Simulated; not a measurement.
**CuSn: single-point calculation**

System: CuSn (P6₃/mmc, 4 atoms in the cell).
Method: DFT r2SCAN, scalar-relativistic, plane waves, PAW, no spin polarisation.

The structure derives from an entry of the Crystallography Open Database. It belongs to a series of runs on one base structure; here: ratio of the length along z to the lengths across it x 1.2, volume and fractional coordinates fixed.

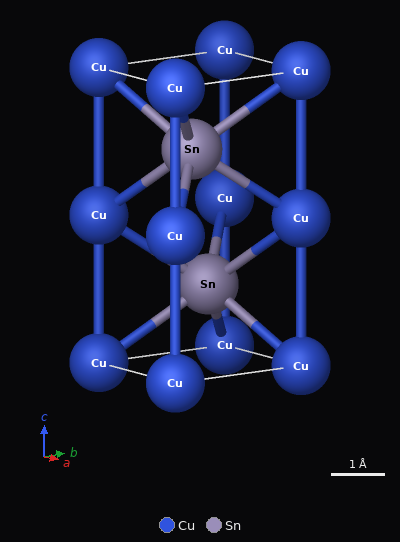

**Figure 1.** The structure (ball-and-stick view of the cell of the calculation, seen slightly off an axis). An atom can appear more than once, as a periodic image.

### Input file
```yaml
crystal:
  lattice:
    - [3.8946232669, 0.0, 0.0]
    - [-1.9473116335, 3.3728426873, 0.0]
    - [0.0, 0.0, 5.6601353431]
  atoms:
    - { symbol: Cu, position: [0.0, 0.0, 0.0] }
    - { symbol: Cu, position: [0.0, 0.0, 0.5] }
    - { symbol: Sn, position: [0.3333333333, 0.6666666667, 0.25] }
    - { symbol: Sn, position: [0.6666666667, 0.3333333333, 0.75] }
basis:
  ecutwfc: 500
kpoints:
  mp_grid: { grid: [12, 12, 10] }
hamiltonian:
  xc: r2scan
scf:
  occupations: { method: gaussian, width: 0.15 }
output:
  forces: true
  stress: true
  eigenvalues: true
  write_density: true
  write_potential: true
  elf: true
  volumetric_format: npy
```

Hardware: 1 thread of Intel Xeon @ 2.50GHz (Skylake/Cascade Lake), 189 GiB of memory available, shared host.

Launched with:
```bash
dft run input.yaml --threads 1 --pin off --max-ram 2560MiB --backend cpu --events-out ev --progress --plain --runs-dir out
```

### What the program printed
```
Engine: dft, x86_64-unknown-linux-gnu
Pseudopotentials: kind: paw
Pseudopotential: Cu, paw, valence charge 19, recommended cutoff 500 eV (meta_gga), Cu.paw
Pseudopotential: Sn, paw, valence charge 14, recommended cutoff 500 eV (meta_gga), Sn.paw
Functional definition: r2SCAN
  parameter k0 = 0.174
  parameter k1 = 0.065
  parameter a1 = 4.9479
  exchange = r2scan_x(k0 = k0, k1 = k1, a1 = a1)
  correlation = r2scan_c
Crystal: 4 atoms, lattice volume = 74.351 Å³
Basis set: ecut = 500 eV, 1899 PW (Γ), exchange–correlation on 120×120×180 points (64 copies of the dense FFT grid, shifted against one another)
Bands: 40, of which v1, the nominal top of the filled ones, is band 33 counted from 1 (32 counted from 0)
Symmetry: 24 space group operations
Space group: P63/mmc (ITA 194), of the structure as read, at distance tolerance 4.2e-5 Å
k-points: 114 of 1440
Non-local potential: Cu, projectors of the file, l = 0: 3, l = 1: 2, l = 2: 3, l = 3: 1
Non-local potential: Sn, projectors of the file, l = 0: 2, l = 1: 2, l = 2: 2, l = 3: 2
PAW form: soft (Blöchl's): semilocal exchange-correlation on the pseudo side does not see the compensation charge
PAW frozen core: Cu, regenerated for the run's functional (the file was generated under x = pbe(κ = 0.804, μ = 0.2195149727645171), c = pbe(β = 0.06672455060314922))
PAW frozen core: Sn, regenerated for the run's functional (the file was generated under x = pbe(κ = 0.804, μ = 0.2195149727645171), c = pbe(β = 0.06672455060314922))
PAW one-centre angular grid: Cu, 590 points (default); XC on 160 Gauss nodes
PAW one-centre angular grid: Sn, 590 points (default); XC on 249 of its mesh's 2787 points in the sphere
Initial density: superposition of atomic densities (neutral atoms: chi_scale 0, normalization atom), corrected by the library's trained network
Initial wavefunctions: pseudopotential atomic-orbital guess
Functional: x = r2scan, c = r2scan; τ floored in thin density (d = 2e-4 eV/Å³)
SCF iter   1: F=—  HF=-25339.322491 eV  |F-HF|=—  |Δ(HF+E_count)|=         —  Δρ=2.64e-2  dr2=3.19e-1  dr2_τ=4.68e-3  ethr=1.77e-3  ⟨swp⟩=6.7  Hψ=18254  notcnv=0  defer=4
preconditioner: auto → Kerker (q_TF=auto, 2.675 Å⁻¹)  [metal: Δε(μ)=0.018 eV  Ē_g=16.211 eV  σ=0.150 eV  W_gap=0.07  n_scr=22 (ndim 8)  ℏωp=30.5 eV  f_vac=0.006  D(μ)=1.63/eV (n_scr^D=8)]
SCF iter   2: F=—  HF=-25339.336126 eV  |F-HF|=—  |Δ(HF+E_count)|=   1.36e-2  Δρ=1.58e-2  dr2=9.34e-2  dr2_τ=2.32e-3  ethr=4.84e-4  ⟨swp⟩=2.0  Hψ=7485  notcnv=0  defer=255
SCF iter   3: F=—  HF=-25339.300053 eV  |F-HF|=—  |Δ(HF+E_count)|=   3.61e-2  Δρ=5.46e-3  dr2=1.78e-2  dr2_τ=1.14e-4  ethr=1.42e-4  ⟨swp⟩=2.0  Hψ=8265  notcnv=0  defer=255
SCF iter   4: F=—  HF=-25339.296181 eV  |F-HF|=—  |Δ(HF+E_count)|=   3.87e-3  Δρ=8.21e-4  dr2=3.91e-4  dr2_τ=4.31e-6  ethr=2.69e-5  ⟨swp⟩=1.1  Hψ=5480  notcnv=0  defer=251
SCF iter   5: F=—  HF=-25339.296672 eV  |F-HF|=—  |Δ(HF+E_count)|=   4.91e-4  Δρ=5.20e-4  dr2=1.43e-4  dr2_τ=1.43e-6  ethr=5.92e-7  ⟨swp⟩=2.0  Hψ=8065  notcnv=0  defer=251
SCF iter   6: F=—  HF=-25339.296727 eV  |F-HF|=—  |Δ(HF+E_count)|=   5.49e-5  Δρ=2.03e-4  dr2=4.83e-5  dr2_τ=2.83e-7  ethr=2.17e-7  ⟨swp⟩=2.0  Hψ=5738  notcnv=0  defer=251
SCF iter   7: F=—  HF=-25339.296730 eV  |F-HF|=—  |Δ(HF+E_count)|=   3.52e-6  Δρ=8.86e-5  dr2=6.12e-6  dr2_τ=3.07e-8  ethr=7.32e-8  ⟨swp⟩=2.0  Hψ=5612  notcnv=0  defer=251
SCF iter   8: F=—  HF=-25339.296730 eV  |F-HF|=—  |Δ(HF+E_count)|=   4.14e-7  Δρ=2.09e-5  dr2=5.91e-7  dr2_τ=4.82e-9  ethr=9.27e-9  ⟨swp⟩=2.6  Hψ=6880  notcnv=0  defer=251
SCF iter   9: F=-25339.296730 eV  HF=-25339.296730 eV  |F-HF|=1.37e-9  |Δ(HF+E_count)|=   6.27e-8  Δρ=3.85e-6  dr2=1.36e-8  dr2_τ=2.26e-10  ethr=1.52e-10  ⟨swp⟩=13.2  Hψ=32013  notcnv=0
SCF 1 converged in 9 iterations: F = -25339.296730 eV  dr2 = 1.36e-8
  greatest PAW one-centre occupation: 1.000 electrons in one spin orbital (limit 2), on the Cu atom at site 1 (counted from 0), in its partial waves of l = 0
SCF converged after 9 iterations
Free energy (F): -25339.296730 eV
Harris-Foulkes:  -25339.296730 eV  (|F-HF|=1.37e-9)
Internal energy: -25339.277032 eV  (E = F + TS)
E sigma→0 (E₀):  -25339.286881 eV
Entropy (-TS):   -0.019698 eV (-4.924 meV/atom)
Fermi energy:    13.416083 eV
--- Per-component energies (eV) ---
  E_band       = -1032.750296
  E_kinetic    = 974.644394
  E_local      = -11475.652464  (includes V_loc(G=0)·N_el)
  E_nonlocal   = 726.933506
  E_hartree    = 5442.706455
  E_xc         = -916.910683
  E_vxc        = -458.989071  (∫ρ·V_xc dr)
  E_paw        = -11678.661087  (= ΣΔE_a)
  E_vpaw       = -1716.622756  (= ΣTr[D̂ρ^β])
  E_aug_tail   = 0.000299  (compensation charges beyond the density's cutoff)
  E_vtau       = 31.532340  (kinetic-family band-sum trace: ∫τ·v_τ [+ j·A + Jᵃ·Aᵃ] dr)
  E_ewald      = -8413.205874
  E_core_change = 0.868424  (= ΣΔE_core)
  E_smearing   = -0.019698  (= −TS)
  E_closure    = 0.000000  (closes the sum)
  Σ components = -25339.296730   (vs F -25339.296730, Δ=0.00e0)
--- Forces (eV/Å), atoms counted from 1 ---
  atom   1  Cu     0.00000000    -0.00000000     0.00000000
  atom   2  Cu     0.00000000     0.00000000     0.00000000
  atom   3  Sn     0.00000000    -0.00000000    -0.00000000
  atom   4  Sn    -0.00000000     0.00000000     0.00000000
  max |Σ_I F_I| component: 6.94e-18 eV/Å
--- Stress (GPa, compression-positive) ---
        5.934284       0.000000       0.000000
        0.000000       5.934284      -0.000000
        0.000000      -0.000000      -6.253519
  P = ⅓ Tr σ = 1.8717 GPa (18.717 kbar)
--- Band table (eV; the first three rows and the last of 114) ---
  k-point 0: bands = ["-103.8648", "-103.8638", "-59.6906", "-59.6899", "-59.6899", "-59.6884", "-59.6884", "-59.6734", "-8.8503", "-8.8503", "-8.8189", "-8.8189", "-8.8164", "-8.8164", "-8.8073", "-8.7968", "-8.7721", "-8.7721", "1.6975", "6.0803", "7.2148", "8.9848", "8.9848", "9.1044", "9.5172", "9.5172", "9.7037", "9.7037", "10.0440", "10.0440", "11.0781", "15.6358", "15.6358", "16.8987", "16.8987", "18.8482", "18.9273", "19.5288", "21.1929", "21.1929"]
  k-point 1: bands = ["-103.8648", "-103.8638", "-59.6902", "-59.6898", "-59.6898", "-59.6885", "-59.6885", "-59.6739", "-8.8503", "-8.8503", "-8.8178", "-8.8178", "-8.8169", "-8.8169", "-8.8070", "-8.7970", "-8.7727", "-8.7727", "1.7486", "5.6061", "7.7055", "9.0024", "9.0024", "9.1207", "9.5269", "9.5269", "9.6888", "9.6888", "10.0237", "10.0237", "11.1287", "15.6873", "15.6873", "16.8978", "16.8978", "18.4650", "18.9693", "19.5765", "21.0421", "21.0421"]
  k-point 2: bands = ["-103.8647", "-103.8639", "-59.6897", "-59.6897", "-59.6890", "-59.6886", "-59.6886", "-59.6751", "-8.8497", "-8.8497", "-8.8218", "-8.8218", "-8.8118", "-8.8118", "-8.8060", "-8.7975", "-8.7745", "-8.7745", "1.9017", "4.8640", "8.4476", "9.0536", "9.0536", "9.1667", "9.5554", "9.5554", "9.6440", "9.6440", "9.9685", "9.9685", "11.3316", "15.8340", "15.8340", "16.8873", "16.8873", "17.5356", "19.0921", "19.6525", "20.7046", "20.7046"]
  k-point 113: bands = ["-103.8643", "-103.8643", "-59.6893", "-59.6893", "-59.6893", "-59.6893", "-59.6820", "-59.6820", "-8.8462", "-8.8462", "-8.8262", "-8.8262", "-8.7984", "-8.7984", "-8.7896", "-8.7896", "-8.7518", "-8.7518", "5.7725", "5.7725", "8.4690", "8.4690", "8.5211", "8.5211", "9.4040", "9.4040", "9.7469", "9.7469", "9.8651", "9.8651", "10.5231", "10.5231", "10.8317", "10.8317", "17.9369", "17.9369", "19.8141", "19.8141", "20.7103", "20.7103"]
```

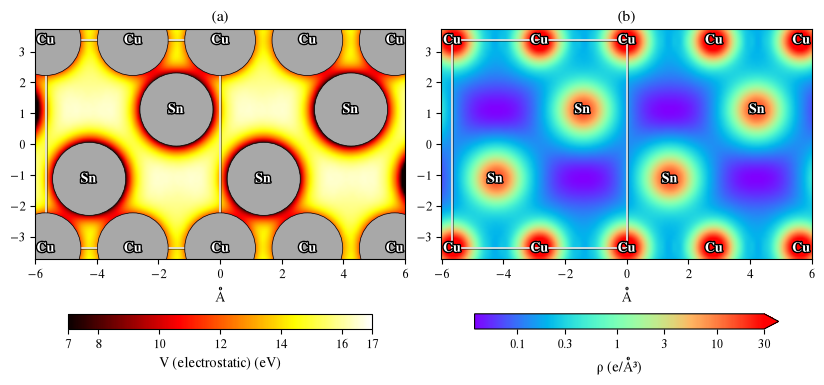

**Figure 2.** (a) electrostatic potential (local pseudopotential plus Hartree) felt by an electron; (b) valence electron density on the (110) plane of the conventional cell. Grey discs, where drawn, cover atomic cores. Cu–Sn (2.66 Å): the density is about 0.31 e/Å³ at the midpoint. Cu–Cu (2.83 Å): ρ is about 0.19 e/Å³ halfway. Away from the nuclei the density in this plane falls to 0.04 e/Å³ at its lowest. Outside the cores the potential energy rises away from the atoms and is highest about 2.3 Å from the nearest atoms; outside the discs it spans about 9 eV, and its zero is arbitrary. In a PAW calculation such maps are meaningful between the atoms, not at the nuclei.

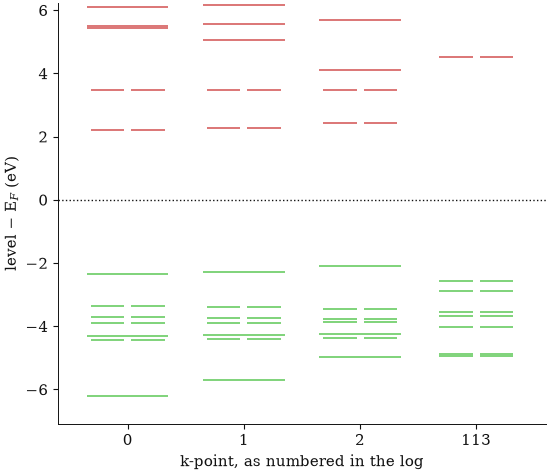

**Figure 3.** Kohn–Sham levels near the Fermi level (dotted) at the few k-points that the log prints; levels within 0.02 eV of each other stand side by side. The system is metallic on the full mesh.

### Key numbers

- outcome: converged
- space group (tolerance 0.01 Å): P6₃/mmc (194)
- electrons treated: 66
- free energy: −25339.2967 eV
- Fermi energy: 13.416 eV
- gap on the k-point mesh: none (metallic)
- pressure: 1.87 GPa
- largest force (length of the vector): under 0.001 eV/Å
- wall time: 97 s
- peak memory: 0.75 GiB
